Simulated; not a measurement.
# Bands by layer and vacuum level of trilayer ZrSeS, part 2 of 4

How far below the vacuum do the levels of trilayer ZrSeS lie, and where along the normal do they sit?

DFT, LDA, plane-wave PAW, default files, scalar-relativistic (the session's first sound run).

So far, gap on the k-mesh (eV): step 2 (the crystal that the slab is cut from) 0.587.

## 3. Relaxation

System of this step: ZrSeS. The cell holds 9 atoms: 3 S, 3 Zr and 3 Se. Its edges and angles: a = 3.750 Å, b = 3.750 Å, c = 30.467 Å, α = 90.0°, β = 90.0°, γ = 120.0°. It derives from ZrSeS. How the cell was made: sheets cut from a layered crystal; 3 sheets. Regions: L1, 1 atom (1 S); L2, 1 atom (1 Zr); L3, 1 atom (1 Se); mid, 1 atom (1 Zr); rest, 5 atoms (2 S, 2 Se and 1 Zr). Vacuum lies along c.

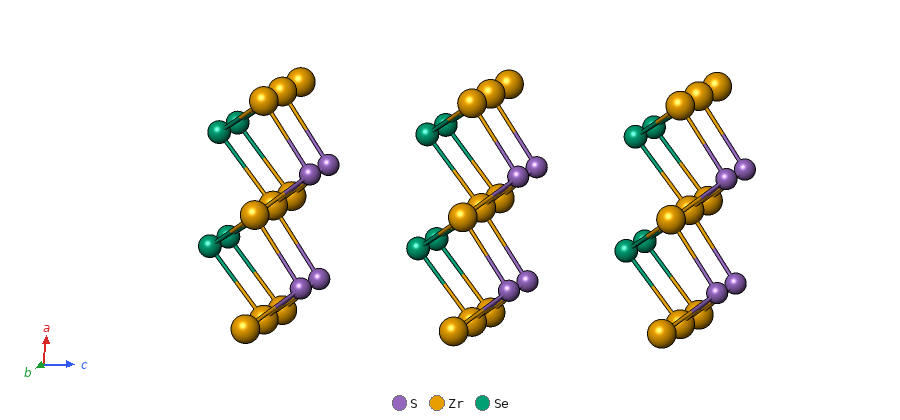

The cell of this step (sulfur purple, zirconium orange, selenium teal). 2×2×1 cells are drawn. Some periodic images of atoms are drawn too.

Levels and vacuum steps follow bond lengths, so the atoms are relaxed first. A dipole correction cancels the field between unlike faces. A dispersion term is on, which sets the spacing of the sheets. Its parameters are those fitted for PBE, a rough choice beside LDA, which binds strongly by itself.

The input, input.yaml:

```yaml
crystal:
  lattice:
    - [3.750023834, 0.0, 0.0]
    - [-1.875011917, 3.247615905, 0.0]
    - [0.0, 0.0, 30.4669296822]
  atoms:
    - { symbol: S, position: [0.333333333, 0.666666667, 0.753831447] }
    - { symbol: Zr, position: [0.0, 0.0, 0.708482218] }
    - { symbol: Se, position: [0.666666667, 0.333333333, 0.655453044] }
    - { symbol: S, position: [0.333333333, 0.666666667, 0.549189202] }
    - { symbol: Zr, position: [0.0, 0.0, 0.503839973] }
    - { symbol: Se, position: [0.666666667, 0.333333333, 0.450810798] }
    - { symbol: S, position: [0.333333333, 0.666666667, 0.344546956] }
    - { symbol: Zr, position: [0.0, 0.0, 0.299197727] }
    - { symbol: Se, position: [0.666666667, 0.333333333, 0.246168553] }
kpoints:
  mp_grid: { grid: [6, 6, 1] }
scf:
  occupations: { method: fermi_dirac, width: 0.02 }
  n_extra_bands: 9
hamiltonian:
  xc: lda
  pseudopotentials: { kind: paw }
  dispersion: d3bj
output:
  forces: true
  write_potential: true
  volumetric_format: []
efield:
  axis: 3
  dipole_correction: true
relax:
  f_tol: 0.03
  max_steps: 45
```

Launch:

```sh
$ dft run input.yaml --threads 4 --pin off --max-ram 8192MiB --backend cpu --events-out ev --progress --plain --runs-dir out
```

Numbers of over 12 decimals in the logs are rounded to 6 here.

The program printed:

```text
Warning: the engine holds no damping parameters fitted to this dispersion correction and functional, so the run takes those fitted to pbe (hamiltonian.dispersion, under Limitations)
[...]
Crystal: 9 atoms, lattice volume = 371.046 Å³
Basis set: ecut = 420 eV, 7325 PW (Γ)
Bands: 60, of which v1, the nominal top of the filled ones, is band 51 counted from 1 (50 counted from 0)
Symmetry: 6 space group operations
[...]
k-points: 7 of 36 (time reversal used)
[...]
SCF iter   1: F=—  HF=-31006.379450 eV  |F-HF|=—  |Δ(HF+E_count)|=         —  Δρ=4.46e-3  dr2=1.10e-1  ethr=1.77e-3  p=0.010 e·Å  D=4.76e-3 V/Å  ΔV_dip=-0.15 eV  dr2_dipole=9.61e-3  V_vac-E_F(+/−)=5.64/5.79 eV  ⟨swp⟩=6.3  Hψ=1493  notcnv=0
efield: sawtooth ramp at fractional position 0.9500 (placed from the atoms, in the widest stretch of the axis that holds none; the zero of the levels goes with the place), width 0.1000; the density the first Hamiltonian is built on has a dipole p = 0.010 e·Å; the dipole correction subtracts the counter field D = 4.76e-3 V/Å, which shifts the + side's vacuum level by -0.15 eV against the − side's; the planar-averaged density in the ramp window peaks in size at 5.6e-5 e/Å³
[...]
SCF iter   2: F=—  HF=-31006.359695 eV  |F-HF|=—  |Δ(HF+E_count)|=   1.98e-2  Δρ=2.12e-3  dr2=1.19e-2  ethr=1.07e-4  p=0.030 e·Å  D=1.46e-2 V/Å  ΔV_dip=-0.44 eV  dr2_dipole=4.40e-3  V_vac-E_F(+/−)=5.50/5.94 eV  ⟨swp⟩=2.9  Hψ=700  notcnv=0  defer=15
[...]
SCF iter   6: F=-31006.357798 eV  HF=-31006.357802 eV  |F-HF|=3.96e-6  |Δ(HF+E_count)|=   1.10e-5  Δρ=2.80e-5  dr2=1.00e-5  ethr=2.21e-8  p=0.011 e·Å  D=5.24e-3 V/Å  ΔV_dip=-0.16 eV  dr2_dipole=1.70e-6  V_vac-E_F(+/−)=5.68/5.84 eV  ⟨swp⟩=12.4  Hψ=4257  notcnv=0
SCF 1 converged in 6 iterations: F = -31006.357798 eV  dr2 = 1.00e-5
[...]
relax step   1: F+E_penalty+E_count = -31006.35779786 eV  Δ(F+E_penalty+E_count) = +0.000e0 eV  max|allowed force component| = 5.421e-1 eV/Å  Δτ_max = 0.0000 Å  (6 SCF iters, dr2 threshold 2.25e-5 eV, accepted)
[...]
iter 1 solved again at ethr=2.31e-4 eV; its pass at ethr=3.10e-3 eV (dr2=2.36e-1 eV) is discarded
SCF iter   1: F=—  HF=-31006.452680 eV  |F-HF|=—  |Δ(HF+E_count)|=         —  Δρ=5.91e-3  dr2=2.52e-1  ethr=2.31e-4  p=0.011 e·Å  D=5.24e-3 V/Å  ΔV_dip=-0.16 eV  dr2_dipole=7.20e-5  V_vac-E_F(+/−)=5.70/5.86 eV  ⟨swp⟩=1.7  Hψ=1456  notcnv=0  defer=15
efield: sawtooth ramp at fractional position 0.9500 (handed on by an earlier solve), width 0.1000; the density the first Hamiltonian is built on has a dipole p = 0.011 e·Å; the dipole correction subtracts the counter field D = 5.24e-3 V/Å, which shifts the + side's vacuum level by -0.16 eV against the − side's; the planar-averaged density in the ramp window peaks in size at 6.2e-6 e/Å³
[...]
SCF iter   2: F=—  HF=-31006.410101 eV  |F-HF|=—  |Δ(HF+E_count)|=   4.26e-2  Δρ=2.71e-3  dr2=3.20e-2  ethr=2.31e-4  p=0.009 e·Å  D=4.43e-3 V/Å  ΔV_dip=-0.13 eV  dr2_dipole=1.81e-4  V_vac-E_F(+/−)=5.51/5.65 eV  ⟨swp⟩=2.6  Hψ=583  notcnv=0  defer=16
[...]
SCF iter   6: F=-31006.402819 eV  HF=-31006.402819 eV  |F-HF|=6.67e-7  |Δ(HF+E_count)|=   8.11e-6  Δρ=3.81e-5  dr2=1.55e-5  ethr=1.80e-8  p=0.014 e·Å  D=6.76e-3 V/Å  ΔV_dip=-0.21 eV  dr2_dipole=6.53e-7  V_vac-E_F(+/−)=5.58/5.79 eV  ⟨swp⟩=12.7  Hψ=4369  notcnv=0
SCF 2 converged in 6 iterations: F = -31006.402819 eV  dr2 = 1.55e-5
relax step   2: F+E_penalty+E_count = -31006.40281944 eV  Δ(F+E_penalty+E_count) = -4.502e-2 eV  max|allowed force component| = 6.484e-1 eV/Å  Δτ_max = 0.1942 Å  (6 SCF iters, dr2 threshold 1.84e-5 eV, accepted)
[...]
SCF iter   7: F=-31006.550216 eV  HF=-31006.550223 eV  |F-HF|=7.12e-6  |Δ(HF+E_count)|=   4.89e-6  Δρ=2.37e-5  dr2=1.02e-5  ethr=2.58e-8  p=0.017 e·Å  D=8.28e-3 V/Å  ΔV_dip=-0.25 eV  dr2_dipole=2.51e-6  V_vac-E_F(+/−)=5.59/5.84 eV  ⟨swp⟩=12.0  Hψ=3965  notcnv=0
SCF 3 converged in 7 iterations: F = -31006.550216 eV  dr2 = 1.02e-5
relax step   3: F+E_penalty+E_count = -31006.55021585 eV  Δ(F+E_penalty+E_count) = -1.474e-1 eV  max|allowed force component| = 1.674e-1 eV/Å  Δτ_max = 0.1984 Å  (7 SCF iters, dr2 threshold 2.63e-5 eV, accepted)
[...]
relax step   4: F+E_penalty+E_count = -31006.65157993 eV  Δ(F+E_penalty+E_count) = -1.014e-1 eV  max|allowed force component| = 1.059e-1 eV/Å  Δτ_max = 0.1978 Å  (8 SCF iters, dr2 threshold 1.87e-6 eV, accepted)
[...]
relax step   5: F+E_penalty+E_count = -31006.72107484 eV  Δ(F+E_penalty+E_count) = -6.949e-2 eV  max|allowed force component| = 6.984e-2 eV/Å  Δτ_max = 0.1946 Å  (10 SCF iters, accepted)
[...]
relax step   6: F+E_penalty+E_count = -31006.72982400 eV  Δ(F+E_penalty+E_count) = -8.749e-3 eV  max|allowed force component| = 4.667e-2 eV/Å  Δτ_max = 0.0439 Å  (6 SCF iters, dr2 threshold 1.95e-6 eV, accepted)
[...]
relax step   7: F+E_penalty+E_count = -31006.73637599 eV  Δ(F+E_penalty+E_count) = -6.552e-3 eV  max|allowed force component| = 1.244e-2 eV/Å  Δτ_max = 0.0624 Å  (8 SCF iters, dr2 threshold 9.48e-7 eV, accepted)
[...]
SCF iter   2: F=-31006.736376 eV  HF=-31006.736376 eV  |F-HF|=8.25e-8  |Δ(HF+E_count)|=   4.58e-8  Δρ=2.30e-6  dr2=7.36e-8  ethr=9.80e-11  p=0.014 e·Å  D=6.90e-3 V/Å  ΔV_dip=-0.21 eV  dr2_dipole=1.35e-9  V_vac-E_F(+/−)=5.57/5.78 eV  ⟨swp⟩=7.9  Hψ=2781  notcnv=0
SCF 8 converged in 2 iterations: F = -31006.736376 eV  dr2 = 7.36e-8
relax step   8: F+E_penalty+E_count = -31006.73637609 eV  Δ(F+E_penalty+E_count) = -9.812e-8 eV  max|allowed force component| = 1.254e-2 eV/Å  Δτ_max = 0.0000 Å  (2 SCF iters, accepted)
NSCF: frozen V_eff on 7 k-points
the band table was solved once a step of the walk had ended and its energy, with any forces and stress, was formed, with the checks that follow a solve (1920 applications of the Hamiltonian). They found nothing against the state; the energy, forces and stress were not computed again (output.eigenvalues in the input reference)
WARN: The output density's exchange-correlation potential varies sharply where the density is thin. Do not read a vacuum level from v_tot or v_xc, or from such a field of the output density. On a cell that repeats whose density bears no net charge and no dipole along the vacuum's axis use v_es (v_loc + v_h of the components); under efield.dipole_correction with no amplitude use v_es + v_field, which holds any externa [...]
SCF converged after 2 iterations
Free energy (F): -31006.736376 eV
[...]
Internal energy: -31006.736376 eV  (E = F + TS)
E sigma→0 (E₀):  -31006.736376 eV
Fermi energy:    2.433372 eV
Dipole field:    D = 0.006939 V/Å  (p = 0.014228 e·Å, saw-weighted, corrected)
Work function:   Φ+ = 5.5736 eV   Φ− = 5.7850 eV
Levels:          The Fermi level and band energies are counted from a zero that moves with the ramp; work functions are not
[...]
--- Forces (eV/Å), atoms counted from 1 ---
  atom   1  S     -0.00000000    -0.00000000    -0.00975861
  atom   2  Zr     0.00000000    -0.00000000    -0.00519284
  atom   3  Se     0.00000000     0.00000000    -0.00994659
  atom   4  S      0.00000000    -0.00000000     0.00043558
  atom   5  Zr     0.00000000    -0.00000000    -0.00057460
  atom   6  Se    -0.00000000     0.00000000    -0.00061636
  atom   7  S      0.00000000    -0.00000000     0.01255663
  atom   8  Zr     0.00000000    -0.00000000     0.00470171
  atom   9  Se     0.00000000     0.00000000     0.00851166
  max |Σ_I F_I| component: 1.17e-4 eV/Å
--- Band table (eV; the first three rows and the last of 7) ---
  k-point 0: bands = [... 47 lower, 1.9219, 2.0597, 2.0597, 2.1251, 3.1265, 3.1265, 3.1827, 3.1827, ... 5 higher]
  k-point 1: bands = [... 47 lower, 1.2865, 1.4466, 1.5562, 1.9730, 3.1664, 3.2435, 3.3108, 3.9072, ... 5 higher]
  k-point 2: bands = [... 47 lower, 0.8752, 1.0406, 1.0437, 1.5354, 2.9018, 2.9387, 2.9914, 4.5081, ... 5 higher]
  k-point 6: bands = [... 47 lower, 0.1872, 0.2455, 0.2874, 0.5421, 3.7241, 3.7954, 3.8682, 4.3882, ... 5 higher]
--- Relaxed structure (8 steps of the walk, 8 accepted, 0 SCFs on fresh bases) ---
  F+E_penalty+E_count = -31006.73637609 eV   max|allowed force component| = 1.254e-2 eV/Å
  atoms:
    - { symbol: S, position: [0.333333, 0.666667, 0.727727] }
    - { symbol: Zr, position: [-1.4568194678256544e-17, 0, 0.684256] }
    - { symbol: Se, position: [0.666667, 0.333333, 0.632606] }
    - { symbol: S, position: [0.333333, 0.666667, 0.547559] }
    - { symbol: Zr, position: [0, 0, 0.503919] }
    - { symbol: Se, position: [0.666667, 0.333333, 0.452401] }
    - { symbol: S, position: [0.333333, 0.666667, 0.367311] }
    - { symbol: Zr, position: [1.4679799874393226e-17, 0, 0.323610] }
    - { symbol: Se, position: [0.666667, 0.333333, 0.272132] }
```

It took 25 s on 4 threads of Arm Neoverse V2, shared host; peak memory 0.82 GiB; 97 s of CPU time.

Step by step:

| step | energy less that of the first step (eV) | largest force component (eV/Å) |
| --- | --- | --- |
| 1 | 0.0000 | 0.5421 |
| 2 | -0.0450 | 0.6484 |
| 3 | -0.1924 | 0.1674 |
| 4 | -0.2938 | 0.1059 |
| 5 | -0.3633 | 0.0698 |
| 6 | -0.3720 | 0.0467 |
| 7 | -0.3786 | 0.0124 |
| 8 | -0.3786 | 0.0125 |

The run keeps the 6 symmetry operations that it works with, so distortions that break them were not tested.

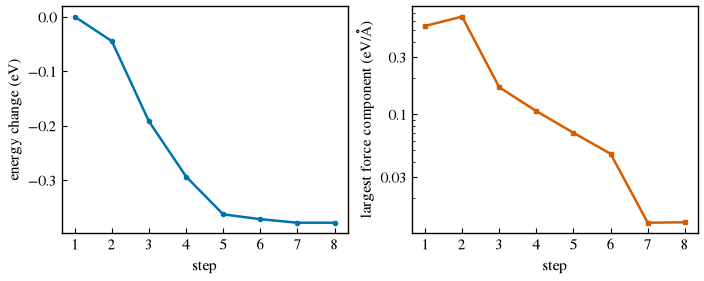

Energy and largest force along the relaxation.

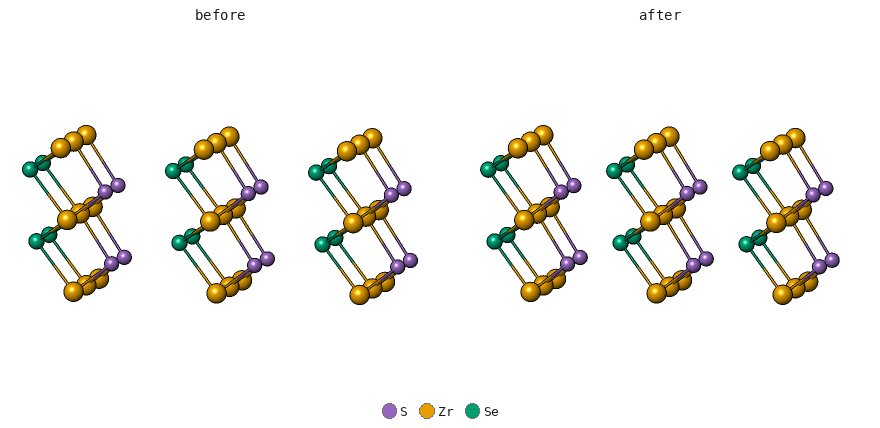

Before and after, at one scale.

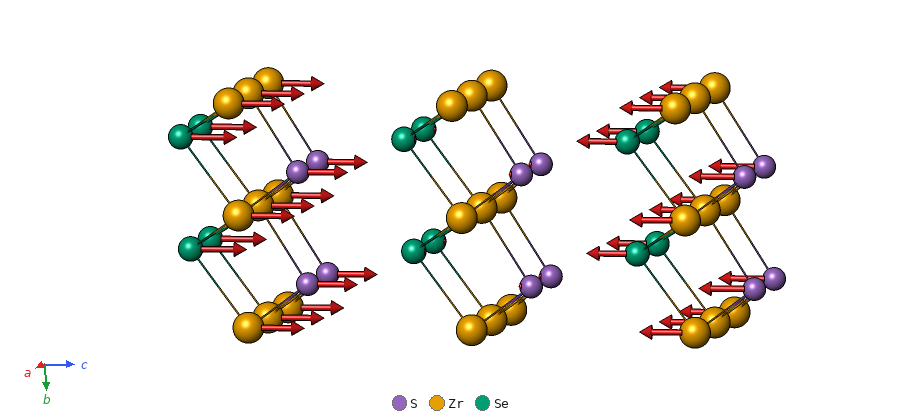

Displacements in the relaxation, exaggerated; the longest in the cell stands for 0.80 Å. 2×2×1 cells are drawn. Some periodic images of atoms are drawn too.

The atoms that moved most (Å):

| atom | dx | dy | dz | length |
| --- | --- | --- | --- | --- |
| S1 | 0.000 | 0.000 | -0.795 | 0.795 |
| Se9 | 0.000 | 0.000 | 0.791 | 0.791 |
| Zr8 | 0.000 | 0.000 | 0.744 | 0.744 |
| Zr2 | 0.000 | 0.000 | -0.738 | 0.738 |
| Se3 | 0.000 | 0.000 | -0.696 | 0.696 |
| S7 | 0.000 | 0.000 | 0.694 | 0.694 |
| S4 | 0.000 | 0.000 | -0.050 | 0.050 |
| Se6 | 0.000 | 0.000 | 0.048 | 0.048 |

Numbers from this step:

| Item | Value |
| --- | --- |
| free energy | -31006.7364 eV |
| Fermi energy | 2.433 eV |
| gap on the k-mesh | 0.6403 eV |
| ionisation potential, upper face | 5.882 eV |
| upper vacuum level less the lowest empty level (Kohn–Sham affinity) | 5.242 eV |
| ionisation potential, lower face | 6.092 eV |

Moves this large partly reflect the lattice, which isn't this functional's own: the parent crystal stands at -4.4 GPa.

## 4. Layer-resolved bands, DOS and potential

This is the main run. States are solved along the surface zone's path and weighed by where they lie along the normal, since photoemission sees the top layers.

The input, input.yaml:

```yaml
crystal:
  lattice:
    - [3.750023834, 0.0, 0.0]
    - [-1.875011917, 3.247615905, 0.0]
    - [0.0, 0.0, 30.4669296822]
  atoms:
    - { symbol: S, position: [0.3333333333, 0.6666666667, 0.7277272597] }
    - { symbol: Zr, position: [0.0, 0.0, 0.6842556384] }
    - { symbol: Se, position: [0.6666666667, 0.3333333333, 0.632606024] }
    - { symbol: S, position: [0.3333333333, 0.6666666667, 0.5475591502] }
    - { symbol: Zr, position: [0.0, 0.0, 0.5039188504] }
    - { symbol: Se, position: [0.6666666667, 0.3333333333, 0.452400638] }
    - { symbol: S, position: [0.3333333333, 0.6666666667, 0.3673105285] }
    - { symbol: Zr, position: [0.0, 0.0, 0.3236099035] }
    - { symbol: Se, position: [0.6666666667, 0.3333333333, 0.2721319253] }
kpoints:
  mp_grid: { grid: [12, 12, 1] }
scf:
  occupations: { method: fermi_dirac, width: 0.02 }
  n_extra_bands: 12
hamiltonian:
  xc: lda
  pseudopotentials: { kind: paw }
output:
  forces: true
  write_potential: true
  volumetric_format: []
  efg: { contact_densities: true }
  dos:
    projected: true
    de: 0.05
    e_range: [-30, 12]
    method: { smearing: { sigma: 0.12, scheme: gaussian } }
  eigenstates:
    kpoints:
      - [0.33333333, 0.33333333, 0.0]
      - [0.31666667, 0.31666667, 0.0]
      - [0.3, 0.3, 0.0]
      - [0.28333333, 0.28333333, 0.0]
      - [0.26666667, 0.26666667, 0.0]
      - [0.25, 0.25, 0.0]
      # [... 40 more points ...]
      - [0.36666667, 0.26666667, 0.0]
      - [0.35, 0.3, 0.0]
    e_range: [-8.0, 6.0]
    unfold:
      supercell_matrix: [[1, 0, 0], [0, 1, 0], [0, 0, 1]]
      layers:
        axis: 3
        edges: [0.140842, 0.341759, 0.430633, 0.569226, 0.658431, 0.859016]
efield:
  axis: 3
  dipole_correction: true
```

The program printed:

```text
[...]
Crystal: 9 atoms, lattice volume = 371.046 Å³
Basis set: ecut = 420 eV, 7325 PW (Γ)
Bands: 63, of which v1, the nominal top of the filled ones, is band 51 counted from 1 (50 counted from 0)
Symmetry: 6 space group operations
[...]
k-points: 19 of 144 (time reversal used)
[...]
SCF iter   1: F=—  HF=-31003.651096 eV  |F-HF|=—  |Δ(HF+E_count)|=         —  Δρ=4.23e-3  dr2=1.03e-1  ethr=1.77e-3  p=0.036 e·Å  D=1.76e-2 V/Å  ΔV_dip=-0.54 eV  dr2_dipole=2.24e-3  V_vac-E_F(+/−)=5.35/5.88 eV  ⟨swp⟩=6.8  Hψ=4563  notcnv=0  defer=1
[...]
SCF iter  10: F=-31003.630396 eV  HF=-31003.630396 eV  |F-HF|=2.52e-8  |Δ(HF+E_count)|=   1.41e-8  Δρ=1.76e-6  dr2=4.92e-8  ethr=9.80e-11  p=0.013 e·Å  D=6.28e-3 V/Å  ΔV_dip=-0.19 eV  dr2_dipole=1.88e-9  V_vac-E_F(+/−)=5.56/5.75 eV  ⟨swp⟩=16.7  Hψ=9427  notcnv=0
SCF 1 converged in 10 iterations: F = -31003.630396 eV  dr2 = 4.92e-8
[...]
efield: sawtooth ramp at fractional position 0.9499 (kept from the solve that this one continues, or follows in the run), width 0.1000; the density the first Hamiltonian is built on has a dipole p = 0.013 e·Å; the dipole correction subtracts the counter field D = 6.28e-3 V/Å, which shifts the + side's vacuum level by -0.19 eV against the − side's; the planar-averaged density in the ramp window peaks in size at 3.0e-6 e/Å³
[...]
SCF converged after 10 iterations
Free energy (F): -31003.630396 eV
[...]
Internal energy: -31003.630396 eV  (E = F + TS)
E sigma→0 (E₀):  -31003.630396 eV
Fermi energy:    2.456948 eV
Dipole field:    D = 0.006234 V/Å  (p = 0.012784 e·Å, saw-weighted, corrected)
Work function:   Φ+ = 5.5619 eV   Φ− = 5.7518 eV
[...]
--- Forces (eV/Å), atoms counted from 1 ---
  atom   1  S      0.00000000    -0.00000000     0.09171817
  atom   2  Zr     0.00000000    -0.00000000     0.09870035
  atom   3  Se     0.00000000     0.00000000     0.02060896
  atom   4  S     -0.00000000    -0.00000000    -0.00540215
  atom   5  Zr     0.00000000    -0.00000000     0.00688940
  atom   6  Se     0.00000000     0.00000000    -0.00222970
  atom   7  S      0.00000000    -0.00000000    -0.01874194
  atom   8  Zr    -0.00000000    -0.00000000    -0.07169840
  atom   9  Se     0.00000000     0.00000000    -0.11963308
  max |Σ_I F_I| component: 2.12e-4 eV/Å
[...]
atom   1  S  V_zz =    -0.048390   η = 0.0000   by run symmetry: allowed
            electrostatic potential = -1628.681183 V   contact ρ = 19604.096196 e/Å³
  atom   2  Zr V_zz =    -0.886603   η = 0.0000   by run symmetry: allowed
            electrostatic potential = -5915.043105 V   contact ρ = 488376.482816 e/Å³
  atom   3  Se V_zz =    -2.479897   η = 0.0000   by run symmetry: allowed
            electrostatic potential = -4704.530173 V   contact ρ = 261626.418282 e/Å³
  atom   4  S  V_zz =    +0.584261   η = 0.0000   by run symmetry: allowed
            electrostatic potential = -1628.634996 V   contact ρ = 19604.633957 e/Å³
  atom   5  Zr V_zz =    -0.938161   η = 0.0000   by run symmetry: allowed
            electrostatic potential = -5915.112071 V   contact ρ = 488376.130711 e/Å³
  atom   6  Se V_zz =    -2.316714   η = 0.0000   by run symmetry: allowed
            electrostatic potential = -4704.566498 V   contact ρ = 261626.400809 e/Å³
  atom   7  S  V_zz =    +0.577365   η = 0.0000   by run symmetry: allowed
            electrostatic potential = -1628.678169 V   contact ρ = 19604.631300 e/Å³
  atom   8  Zr V_zz =    -0.931213   η = 0.0000   by run symmetry: allowed
            electrostatic potential = -5915.137120 V   contact ρ = 488376.475312 e/Å³
  atom   9  Se V_zz =    -3.625963   η = 0.0000   by run symmetry: allowed
            electrostatic potential = -4704.690242 V   contact ρ = 261625.356784 e/Å³
--- Band table (eV; the first three rows and the last of 19) ---
  k-point 0: bands = [... 47 lower, 1.9160, 2.0489, 2.0489, 2.1199, 3.1362, 3.1362, 3.1874, 3.1874, ... 8 higher]
  k-point 1: bands = [... 47 lower, 1.5708, 1.6771, 1.8232, 2.1335, 3.2174, 3.2846, 3.3530, 3.4092, ... 8 higher]
  k-point 2: bands = [... 47 lower, 1.2822, 1.4388, 1.5512, 1.9675, 3.1727, 3.2478, 3.3110, 3.9158, ... 8 higher]
  k-point 18: bands = [... 47 lower, 0.1822, 0.2395, 0.2854, 0.5361, 3.7333, 3.8012, 3.8705, 4.3947, ... 8 higher]
```

Elapsed: 47 s, on 4 threads; peak memory 1.3 GiB.

This step gave:

```yaml
free_energy: -31003.6304 eV
fermi_energy: 2.457 eV
gap_on_the_k_mesh: 0.6402 eV
share_of_occupied_states_in_no_projected_shell: 0.0057 of the occupied states in the window
ionisation_potential_upper_face: 5.884 eV
upper_vacuum_level_less_the_lowest_empty_level_kohn_sham_affinity: 5.244 eV
ionisation_potential_lower_face: 6.075 eV
```

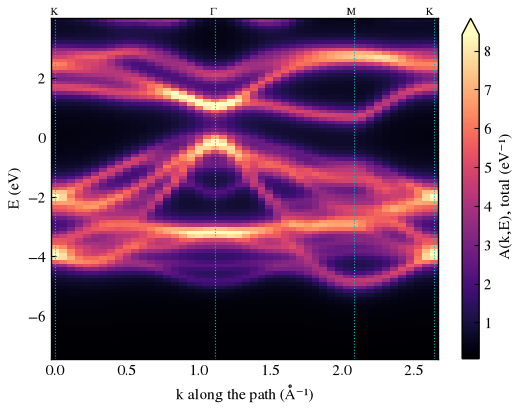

A(k,E), total over k along the path and E. Zero: valence-band maximum.

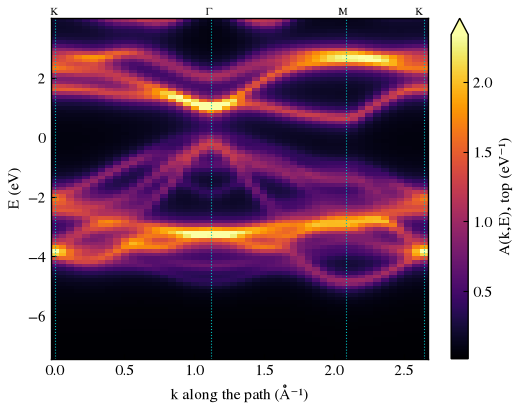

A(k,E), top over k along the path and E. Zero: valence-band maximum.

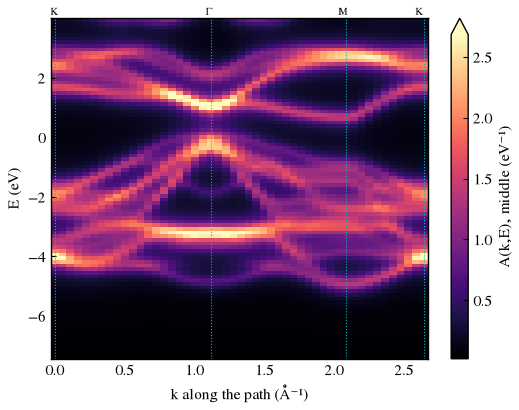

A(k,E), middle over k along the path and E. Zero: valence-band maximum.

[end of part 2 of 4]

[Logs are printed without paths, hosts, clocks, repeated set-up lines and the standing remarks that a program may print on its own settings, such as how far it seeks lower states.]

[Hosts, paths, dates, database ids (printed as entryN), source tags and the programs' standing remarks are cut or masked in the printed files.]

[Maps of the electrostatic potential energy from the program leave out the sawtooth potential of an applied field or a dipole correction, so their vacuum need not be flat; work functions include it.]
